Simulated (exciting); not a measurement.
# X-ray absorption near the Ba L₃ edge of BaS: the core exciton

BaS in the cubic space group Fm3̄m; a = 6.388 Å. The absorbing Ba atom has six S at 3.19 Å as nearest neighbours. The all-electron program exciting solved the Bethe–Salpeter equation for the Ba L₃ edge on PBE bands, with 36 empty bands on 3 × 3 × 3 k-points and a Lorentzian half width of 1.66 eV. The legend names which part of the interaction between the excited electron and the core hole is kept.

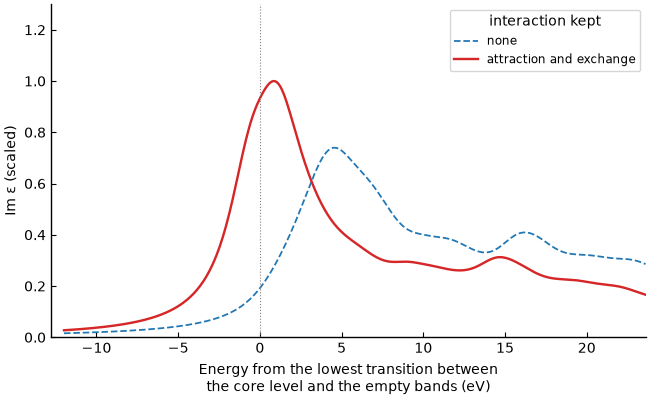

In the range drawn the curve without any interaction is highest at 4.6 eV, the one with the full interaction at 0.9 eV. Of the absorption drawn, the part below 3 eV rises from 16 to 46 %: the attraction between the electron and the hole moves weight down. The first bright line lies 0.8 eV below the plot's zero: there the electron is bound to the core hole, though the broadening merges the line with its neighbours. On 27 k-points such energies aren't converged. With 27 k-points the small features at higher energy aren't all real.

Values given without a source come from calculations.

Measured cost of this study's runs, whether or not they are used above (exciting, PBE, LAPW, BaS, 2 atoms), on shared hosts:

| run | k-mesh | empty bands | hardware | runs | wall time |
| --- | --- | --- | --- | --- | --- |
| SCF | 4×4×4 | – | 2 MPI ranks of Arm Neoverse V2 | 2 | 18 to 20 s each |
| core-level BSE | 3×3×3 | 36 | 2 MPI ranks of Arm Neoverse V2 | 1 | 13 min |
| independent-particle core spectrum, from stored matrix elements | 3×3×3 | 36 | 2 threads of Arm Neoverse V2 | 1 | 3 s |

Each time is that of one step. Some steps read the files of earlier runs, which need not all be listed here.
